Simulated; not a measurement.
## GaP: 6 runs along one coordinate

System: GaP (2 atoms in the cell).
Method: DFT, PBE, PAW with the program's default frozen-core files, scalar-relativistic, no spin polarisation.

The 6 runs differ only in the geometry, by a strain of the cell at fixed fractional positions. Against run 4, the strain is εzz = η. The structure derives from an entry of the Crystallography Open Database.

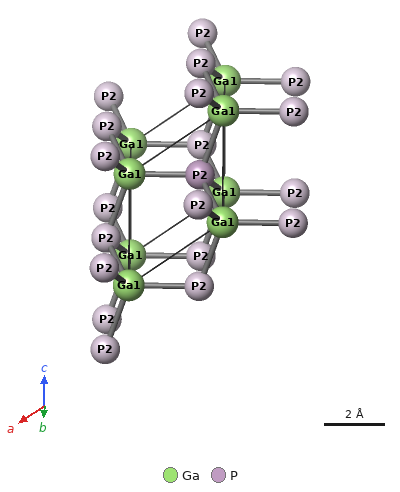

Figure 1. The structure of run 4 (ball-and-stick view of the reduced cell, seen at an oblique angle; neighbours outside the cell are drawn fainter; atoms are numbered from 1 in the order of the input).

### Input of run 4
```yaml
crystal:
  lattice:
    - [0.0, 2.72525, 2.7525025]
    - [2.72525, 0.0, 2.7525025]
    - [2.72525, 2.72525, 0.0]
  atoms:
    - { symbol: Ga, position: [0.0, 0.0, 0.0] }
    - { symbol: P, position: [0.75, 0.75, 0.75] }
kpoints:
  mp_grid: { grid: [10, 10, 10] }
scf:
  occupations: { method: fermi_dirac, width: 0.05 }
hamiltonian:
  xc: pbe
  pseudopotentials: { kind: paw }
output:
  forces: true
  stress: true
  eigenvalues: true
  efg: { contact_densities: true }
```

Command:
```bash
dft run input.yaml --threads 1 --pin off --max-ram 3072MiB --backend cpu --events-out ev --progress --plain --runs-dir out
```

Lattice vectors (Å) and fractional positions of run 4:
```
   0.000000    2.725250    2.752502
   2.725250    0.000000    2.752502
   2.725250    2.725250    0.000000
Ga  0.000000  0.000000  0.000000
P   0.750000  0.750000  0.750000
```

Run 3 differs from it as follows:
```diff
-    - [0.0, 2.72525, 2.7525025]
-    - [2.72525, 0.0, 2.7525025]
+    - [0.0, 2.72525, 2.6979975]
+    - [2.72525, 0.0, 2.6979975]
```

### Results, with one run withheld

| run | strain parameter η (%) | free energy per atom, from the lowest run given (meV) | pressure (GPa) |
| --- | --- | --- | --- |
| 1 | −3.9604 | 20.38 | 5.34 |
| 2 | −2.9703 | 12.77 | 4.35 |
| 3 | −1.9802 | ? | ? |
| 4 | 0.0000 | 0.62 | 1.65 |
| 5 | 0.9901 | 0.00 | 0.83 |
| 6 | 1.9802 | 1.03 | 0.06 |

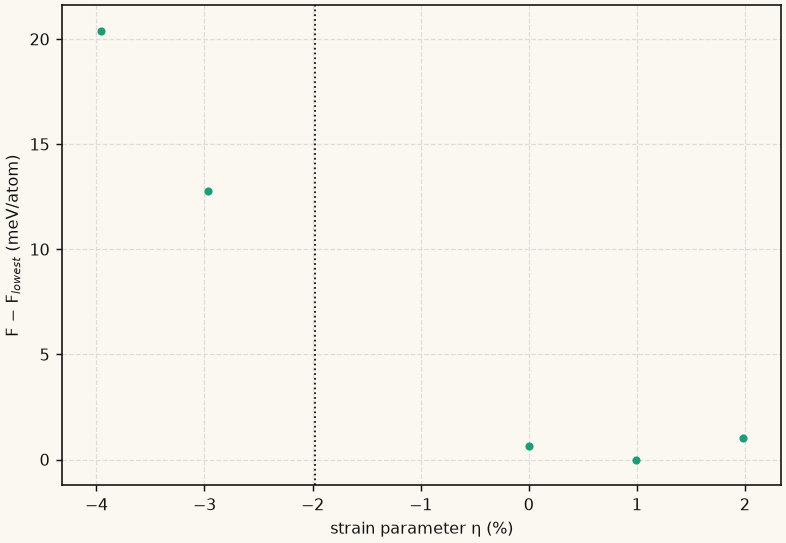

Figure 2. Free energy per atom of the runs given; the dotted line marks run 3.

Fit the runs given and predict run 3.

A cubic polynomial in the coordinate, fitted to the 5 runs given, misses them by under 0.01 meV per atom. With x = η + 0.7921, it reads F = 2.3303 − 2.8499 x + 0.87739 x² − 0.0066969 x³ (meV per atom). At run 3 it gives 6.97 meV per atom, and the run itself gives 6.97. The fit has its minimum at η = 0.8634 %.

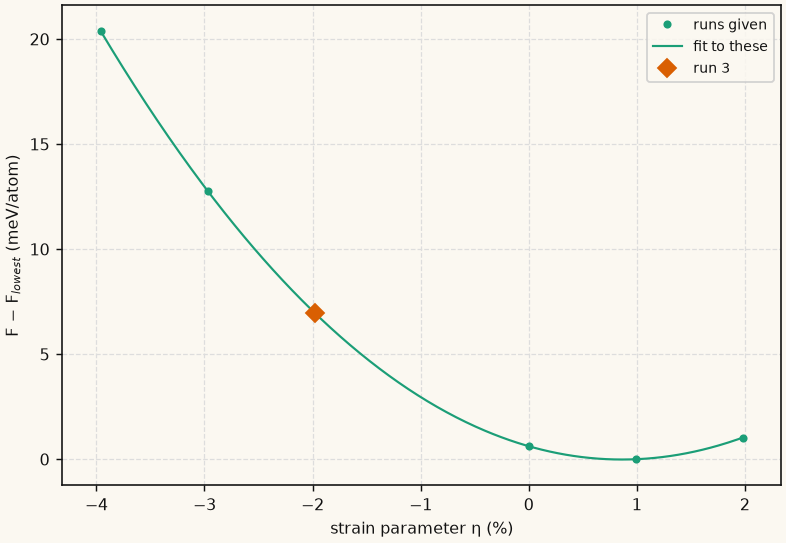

Figure 3. The fit and the withheld run.

### Output, shortened to warnings, some set-up lines, iterations and results (run 3)
```
Basis set: ecut = 420 eV, 749 PW (Γ), exchange–correlation on 54×54×54 points (8 copies of the dense FFT grid, shifted against one another)
Symmetry: 8 space group operations
k-points: 102 of 1000 (time reversal used)
Initial density: superposition of atomic densities (neutral atoms: chi_scale 0, normalization atom), corrected by the library's trained network
[...]
SCF iter   1: F=—  HF=-4539.542913 eV  |F-HF|=—  |Δ(HF+E_count)|=         —  Δρ=1.59e-3  dr2=1.39e-3  ethr=1.77e-3  ⟨swp⟩=6.3  Hψ=8874  notcnv=0
SCF iter   2: F=—  HF=-4539.541961 eV  |F-HF|=—  |Δ(HF+E_count)|=   9.52e-4  Δρ=1.32e-3  dr2=4.64e-4  ethr=7.70e-6  ⟨swp⟩=2.4  Hψ=3257  notcnv=0
SCF iter   3: F=—  HF=-4539.541763 eV  |F-HF|=—  |Δ(HF+E_count)|=   1.98e-4  Δρ=4.35e-4  dr2=5.56e-5  ethr=2.58e-6  ⟨swp⟩=2.0  Hψ=2132  notcnv=0
SCF iter   4: F=—  HF=-4539.541805 eV  |F-HF|=—  |Δ(HF+E_count)|=   4.18e-5  Δρ=1.17e-4  dr2=3.79e-6  ethr=3.09e-7  ⟨swp⟩=2.0  Hψ=2251  notcnv=0
SCF iter   5: F=—  HF=-4539.541805 eV  |F-HF|=—  |Δ(HF+E_count)|=   6.89e-7  Δρ=3.16e-5  dr2=3.61e-7  ethr=2.11e-8  ⟨swp⟩=2.0  Hψ=2245  notcnv=0
SCF iter   6: F=-4539.541806 eV  HF=-4539.541806 eV  |F-HF|=1.93e-8  |Δ(HF+E_count)|=   4.31e-7  Δρ=9.90e-6  dr2=2.36e-8  ethr=5.56e-10  ⟨swp⟩=7.0  Hψ=7057  notcnv=0
SCF 1 converged in 6 iterations: F = -4539.541806 eV  dr2 = 2.36e-8
SCF converged after 6 iterations
Free energy (F): -4539.541806 eV
Harris-Foulkes:  -4539.541806 eV  (|F-HF|=1.93e-8)
Internal energy: -4539.541806 eV  (E = F + TS)
E sigma→0 (E₀):  -4539.541806 eV
Fermi energy:    7.984601 eV
--- Per-component energies (eV) ---
  E_band       = -56.362703
  E_kinetic    = 186.623819
  E_local      = -2193.653750  (includes V_loc(G=0)·N_el)
  E_nonlocal   = 458.822679
  E_hartree    = 1014.950424
  E_xc         = -130.950844
  E_vxc        = -119.254737  (∫ρ·V_xc dr)
  E_paw        = -2558.270443  (= ΣΔE_a)
  E_vpaw       = -418.794982  (= ΣTr[D̂ρ^β])
  E_aug_tail   = -0.000103  (compensation charges beyond the density's cutoff)
  E_ewald      = -1317.063588
  E_smearing   = -0.000000  (= −TS)
  E_closure    = 0.000000  (closes the sum)
  Σ components = -4539.541806   (vs F -4539.541806, Δ=0.00e0)
--- Forces (eV/Å), atoms counted from 1 ---
  atom   1  Ga     0.00000000    -0.00000000     0.00000000
  atom   2  P     -0.00000000    -0.00000000     0.00000000
  max |Σ_I F_I| component: 5.55e-17 eV/Å
--- Stress (GPa, compression-positive) ---
        3.166878      -0.000000      -0.000000
        0.000000       3.166878      -0.000000
        0.000000      -0.000000       3.889939
  P = ⅓ Tr σ = 3.4079 GPa (34.079 kbar)
--- PAW observables at the nuclei: V_zz in 10²¹ V/m², potentials from the cell's mean, atoms counted from 1 ---
  atom   1  Ga V_zz =    +0.204668   η = 0.0000   by run symmetry: allowed
            electrostatic potential = -4130.379341 V   contact ρ = 187414.767906 e/Å³
  atom   2  P  V_zz =    -0.130597   η = 0.0000   by run symmetry: allowed
            electrostatic potential = -1494.733703 V   contact ρ = 16019.120271 e/Å³
```

Cost: 6 timed runs behind this (inputs of 2 atoms) took 5.1 to 6.8 s of wall time each (median 6.3 s), on one thread of Intel Xeon Platinum 8375C (Ice Lake). The hosts were shared with other jobs. The program was a development build.
